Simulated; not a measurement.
Field-gradient calculation of Ta

- system: Ta (Fm-3m, 1 atom in the cell)
- method: DFT, PBE, PAW with the program's default frozen-core files, scalar-relativistic, no spin polarisation

The structure derives from an entry of the Crystallography Open Database. Its volume is 0.98 times that of the source entry. It belongs to a series of runs on one base structure; here: volume scaled by 0.98, PAW files. Figures and captions count atoms from 1; the log counts them from 0 in places.

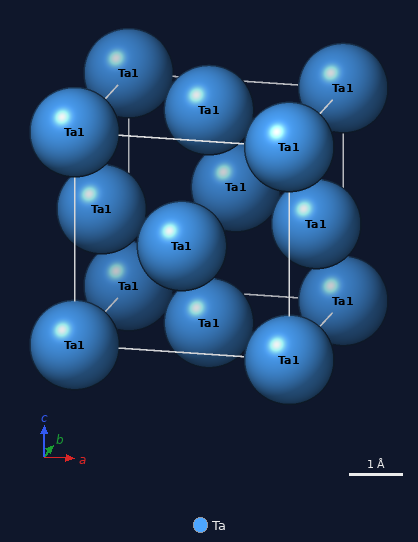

**Figure 1.** The structure as given in the input (spheres-only view of the cell 4 times as large as that of the calculation, set on its symmetry axes, seen slightly off an axis; atoms are numbered from 1 in the order of the input).

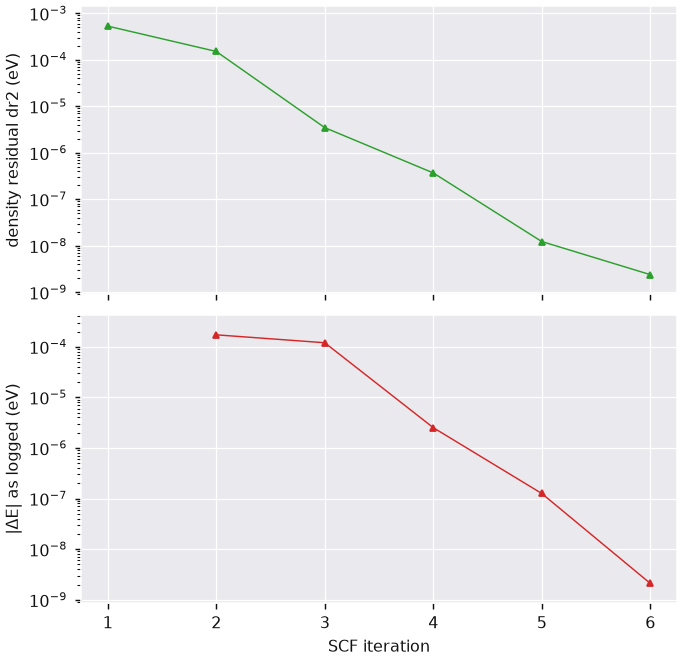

**Figure 2.** Convergence of the self-consistent field: density residual dr2 and size of the energy change against the SCF iteration. The residual falls at every step.

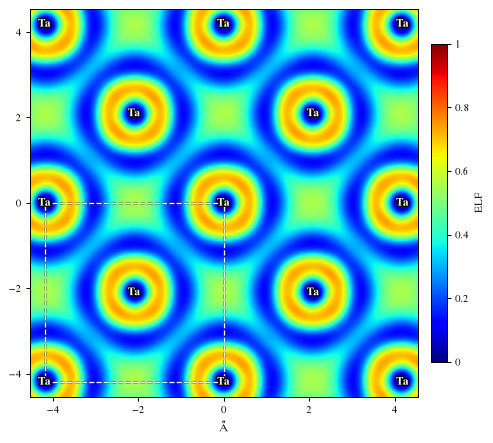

**Figure 3.** ELF on the (100) plane of the conventional cell. Atoms in the plane: Ta. Ta–Ta (2.96 Å): the ELF is about 0.30 at the midpoint; no shared electron pair. The strong features right at Ta lie inside the PAW spheres (semicore, d or f shells) and say nothing about bonding. In a PAW calculation such maps are meaningful between the atoms, not at the nuclei.

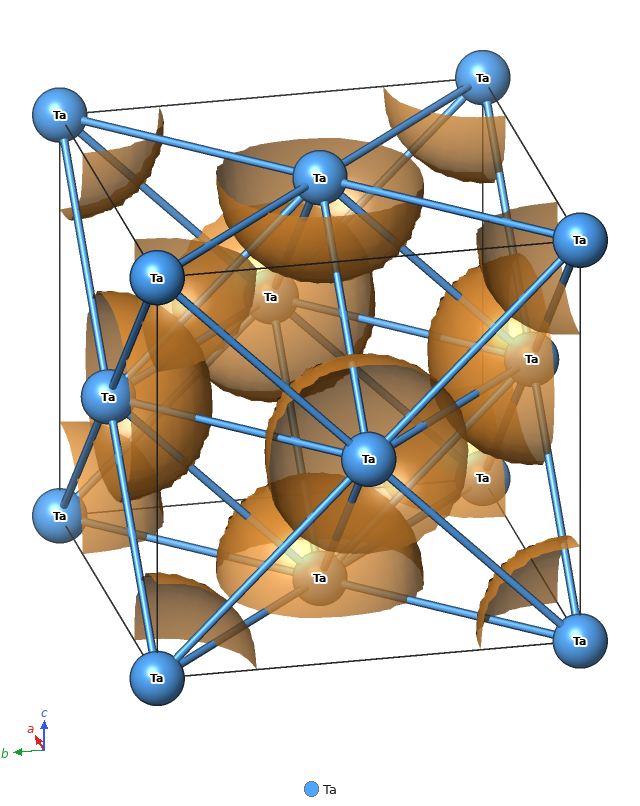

**Figure 4.** Isosurface of the valence pseudo-density at 0.6 e/Å³ (orange), seen at an oblique angle. Sticks mark near contacts. The outline is the cell set on symmetry axes. At this value the density breaks into separate islands; it holds about 65 % of the electrons treated as valence (semicore included). It is pinched off along the Ta–Ta (2.96 Å) contacts. On the grid the lowest density along these lines, outside the cores, is 0.27 e/Å³ (Ta–Ta, 2.96 Å).

These pictures come from the run below.

The input:
```yaml
crystal:
  lattice:
    - [0.0, 2.0958384995, 2.0958384995]
    - [2.0958384995, 0.0, 2.0958384995]
    - [2.0958384995, 2.0958384995, 0.0]
  atoms:
    - { symbol: Ta, position: [0.0, 0.0, 0.0] }
kpoints:
  mp_grid: { grid: [15, 15, 15] }
scf:
  occupations: { method: fermi_dirac, width: 0.08 }
hamiltonian:
  xc: pbe
  pseudopotentials: { kind: paw }
output:
  forces: true
  stress: true
  eigenvalues: true
  efg: { contact_densities: true }
  write_density: true
  write_potential: true
  elf: true
  volumetric_format: npy
```

Command:
```bash
dft run input.yaml --threads 1 --pin off --max-ram 3072MiB --backend cpu --events-out ev --progress --plain --runs-dir out
```

The program's output:
```
Ta: output.efg is read without spin–orbit coupling, which moves field gradients at and beside such atoms by some per cent and up to a factor of two; PAW files take it under magnetization.noncollinear and magnetization.spin_orbit
Engine: dft, x86_64-unknown-linux-gnu
Pseudopotentials: kind: paw
Pseudopotential: Ta, paw, valence charge 13, recommended cutoff 420 eV (normal), Ta.paw
Functional definition: PBE
  parameter kappa = 0.804
  parameter beta = 0.06672455060314922
  exchange = pbe_x(kappa = kappa, mu = beta*pi^2/3)
  correlation = pbe_c(beta = beta)
Crystal: 1 atoms, lattice volume = 18.412 Å³
Basis set: ecut = 420 eV, 339 PW (Γ), exchange–correlation on 40×40×40 points (8 copies of the dense FFT grid, shifted against one another)
Bands: 11, of which v1, the nominal top of the filled ones, is band 7 counted from 1 (6 counted from 0)
Symmetry: 48 space group operations
Space group: Fm-3m (ITA 225), of the structure as read, at distance tolerance 2.6e-5 Å
k-points: 120 of 3375
Non-local potential: Ta, projectors of the file, l = 0: 3, l = 1: 2, l = 2: 2, l = 3: 1
PAW form: soft (Blöchl's): semilocal exchange-correlation on the pseudo side does not see the compensation charge
PAW one-centre angular grid: Ta, 590 points (default); XC on 64 Gauss nodes
Initial density: superposition of atomic densities (neutral atoms: chi_scale 0, normalization atom), corrected by the library's trained network
Initial wavefunctions: pseudopotential atomic-orbital guess
Functional: x = pbe(κ = 0.804, μ = 0.2195149727645171), c = pbe(β = 0.06672455060314922)
SCF iter   1: F=—  HF=-9932.015586 eV  |F-HF|=—  |Δ(HF+E_count)|=         —  Δρ=2.77e-3  dr2=5.30e-4  ethr=1.77e-3  ⟨swp⟩=5.3  Hψ=7423  notcnv=0
preconditioner: auto → none  [metal: Δε(μ)=0.044 eV  Ē_g=7.985 eV  σ=0.080 eV  W_gap=0.13  n_scr=0 (ndim 8)  ℏωp=19.4 eV  f_vac=0.000  D(μ)=1.31/eV (n_scr^D=14)]
SCF iter   2: F=—  HF=-9932.015758 eV  |F-HF|=—  |Δ(HF+E_count)|=   1.72e-4  Δρ=1.51e-3  dr2=1.51e-4  ethr=4.08e-6  ⟨swp⟩=2.5  Hψ=2912  notcnv=0
SCF iter   3: F=—  HF=-9932.015878 eV  |F-HF|=—  |Δ(HF+E_count)|=   1.20e-4  Δρ=2.41e-4  dr2=3.47e-6  ethr=1.16e-6  ⟨swp⟩=2.1  Hψ=1715  notcnv=0
SCF iter   4: F=—  HF=-9932.015875 eV  |F-HF|=—  |Δ(HF+E_count)|=   2.52e-6  Δρ=8.30e-5  dr2=3.68e-7  ethr=2.67e-8  ⟨swp⟩=2.6  Hψ=2069  notcnv=0
iter 5 did not close the SCF: its close was put off for the readings that it lacked (scf_convergence_deferred on its scf_iter line)
SCF iter   5: F=-9932.015875 eV  HF=-9932.015875 eV  |F-HF|=6.87e-9  |Δ(HF+E_count)|=   1.26e-7  Δρ=9.44e-6  dr2=1.23e-8  ethr=2.83e-9  ⟨swp⟩=1.8  Hψ=1963  notcnv=0
SCF iter   6: F=-9932.015875 eV  HF=-9932.015875 eV  |F-HF|=1.06e-9  |Δ(HF+E_count)|=   2.11e-9  Δρ=6.29e-6  dr2=2.39e-9  ethr=9.47e-11  ⟨swp⟩=5.5  Hψ=6602  notcnv=0
SCF 1 converged in 6 iterations: F = -9932.015875 eV  dr2 = 2.39e-9
  greatest PAW one-centre occupation: 0.999 electrons in one spin orbital (limit 2), on the Ta atom at site 0 (counted from 0), in its partial waves of l = 0
SCF converged after 6 iterations
Free energy (F): -9932.015875 eV
Harris-Foulkes:  -9932.015875 eV  (|F-HF|=1.06e-9)
Internal energy: -9931.988488 eV  (E = F + TS)
E sigma→0 (E₀):  -9932.002182 eV
Entropy (-TS):   -0.027387 eV (-27.387 meV/atom)
Fermi energy:    18.558654 eV
--- Per-component energies (eV) ---
  E_band       = -109.382012
  E_kinetic    = 365.615964
  E_local      = -559.782653  (includes V_loc(G=0)·N_el)
  E_nonlocal   = 14.400181
  E_hartree    = 193.475234
  E_xc         = -218.337562
  E_vxc        = -203.868820  (∫ρ·V_xc dr)
  E_paw        = -8396.455048  (= ΣΔE_a)
  E_vpaw       = -112.697274  (= ΣTr[D̂ρ^β])
  E_aug_tail   = 0.000145  (compensation charges beyond the density's cutoff)
  E_ewald      = -1330.904749
  E_smearing   = -0.027387  (= −TS)
  E_closure    = 0.000000  (closes the sum)
  Σ components = -9932.015875   (vs F -9932.015875, Δ=0.00e0)
--- Forces (eV/Å), atoms counted from 1 ---
  atom   1  Ta    -0.00000000    -0.00000000    -0.00000000
  max |Σ_I F_I| component: 1.31e-31 eV/Å
--- Stress (GPa, compression-positive) ---
        4.567142       0.000000       0.000000
        0.000000       4.567142      -0.000000
       -0.000000      -0.000000       4.567142
  P = ⅓ Tr σ = 4.5671 GPa (45.671 kbar)
--- PAW observables at the nuclei: V_zz in 10²¹ V/m², potentials from the cell's mean, atoms counted from 1 ---
  atom   1  Ta V_zz =    +0.000000   η = 0.0000   by run symmetry: forbidden
            electrostatic potential = -14501.001575 V   contact ρ = 8154572.434340 e/Å³
--- Band table (eV; the first three rows and the last of 120) ---
  k-point 0: bands = ["-48.9650", "-14.9484", "-14.9484", "-14.9484", "10.3582", "18.9956", "18.9956", "18.9956", "22.0801", "22.0801", "30.7439"]
  k-point 1: bands = ["-48.9609", "-14.9989", "-14.9548", "-14.9548", "10.5400", "18.8367", "19.0826", "19.0826", "21.9933", "21.9933", "31.1217"]
  k-point 2: bands = ["-48.9491", "-15.1397", "-14.9727", "-14.9727", "11.0587", "18.4494", "19.2917", "19.2917", "21.8258", "21.8258", "32.0255"]
  k-point 119: bands = ["-48.8369", "-15.6883", "-15.6391", "-15.3426", "15.7342", "17.0370", "17.6608", "20.6775", "25.0118", "27.9013", "29.0682"]
```

File rho_z.tsv:
```
# z_ang	rho[e/angstrom^3]
# format = dft-planar-average/11
# lattice	0.000000000	2.095838500	2.095838500
# lattice	2.095838500	0.000000000	2.095838500
# lattice	2.095838500	2.095838500	0.000000000
# sites	1
# site	73	0.000000000	0.000000000	0.000000000
0.000000	1.250544e0
0.148198	1.230130e0
0.296396	1.160193e0
0.444594	1.029346e0
0.592793	8.471492e-1
0.740991	6.491251e-1
0.889189	4.773166e-1
1.037387	3.575999e-1
1.185585	2.921146e-1
1.333783	2.640853e-1
1.481982	2.564822e-1
1.630180	2.640853e-1
1.778378	2.921146e-1
1.926576	3.575999e-1
2.074774	4.773166e-1
2.222972	6.491251e-1
2.371171	8.471492e-1
2.519369	1.029346e0
2.667567	1.160193e0
2.815765	1.230130e0
```

File v_z.tsv:
```
# z_ang	v_es[eV]	v_tot[eV]
# format = dft-planar-average/11
# xc	pbe
# density_cutoff_ev	1680
# datasets	Ta=:simpson_from_first_knot:soft
# lattice	0.000000000	2.095838500	2.095838500
# lattice	2.095838500	0.000000000	2.095838500
# lattice	2.095838500	2.095838500	0.000000000
# sites	1
# site	73	0.000000000	0.000000000	0.000000000
0.000000	-1.727725e0	-1.713800e1
0.148198	-1.138883e0	-1.642335e1
0.296396	5.323085e-1	-1.437726e1
0.444594	3.018579e0	-1.127384e1
0.592793	5.946591e0	-7.536364e0
0.740991	8.938110e0	-3.634828e0
0.889189	1.171105e1	1.570213e-2
1.037387	1.409560e1	3.099581e0
1.185585	1.595411e1	5.406581e0
1.333783	1.711317e1	6.749773e0
1.481982	1.748893e1	7.151501e0
1.630180	1.711317e1	6.749773e0
1.778378	1.595411e1	5.406581e0
1.926576	1.409560e1	3.099581e0
2.074774	1.171105e1	1.570213e-2
2.222972	8.938110e0	-3.634828e0
2.371171	5.946591e0	-7.536364e0
2.519369	3.018579e0	-1.127384e1
2.667567	5.323085e-1	-1.437726e1
2.815765	-1.138883e0	-1.642335e1
```

Results in brief:

- outcome: converged
- space group (tolerance 0.01 Å): Fm-3m (225)
- electrons treated: 13
- free energy: −9932.0159 eV
- Fermi energy: 18.559 eV
- pressure: 4.57 GPa
- field gradient V_zz (10²¹ V/m²): zero at all sites
- largest force (length of the vector): under 0.001 eV/Å
- hardware: 1 thread of Intel Xeon (Granite Rapids), 64 GiB of memory available, shared host
- wall time: 2 s
- peak memory: 0.41 GiB

Notes:

The program warns: the field gradients leave out spin–orbit coupling. Spin–orbit coupling is left out, which matters for Ta.
